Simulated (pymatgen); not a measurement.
# Reading strain from powder lines: CaMg₂

CaMg₂ in the orthorhombic space group Amm2, a = 5.406 Å, b = 3.677 Å and c = 17.788 Å (computed by DFT). Kinematic patterns for Mo Kα radiation (0.7107 Å), computed for this cell and for copies with all axes scaled by −2.0 % and −1.0 %.

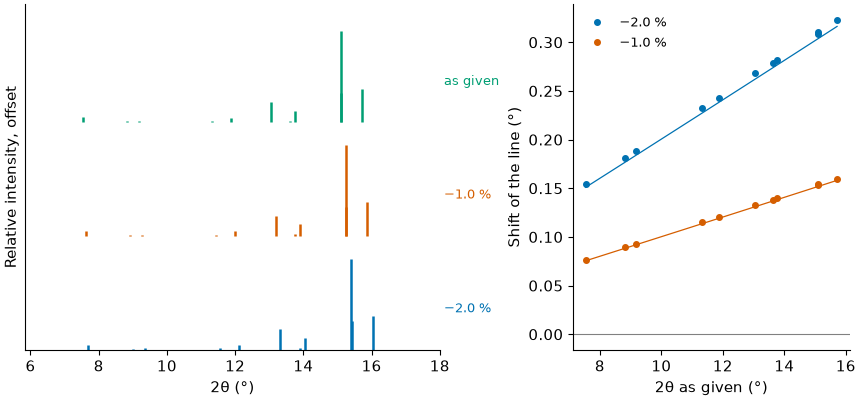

When every axis shrinks by 2.0 %, (100) at 7.54° moves by 0.15° and (106) at 15.71° by 0.32°. Differentiating Bragg's law gives Δ(2θ) = −2 tan θ · Δd/d (the curves on the right), so the same strain shifts lines at high angles most. That's why lattice constants are best taken from them. Whether CaMg₂ takes this structure at room conditions isn't tested here.

What the underlying runs cost (pymatgen, X-ray powder pattern, CaMg2): 3 runs, 1.2 to 1.3 s each, on 1 thread of Arm Neoverse V2, shared host.
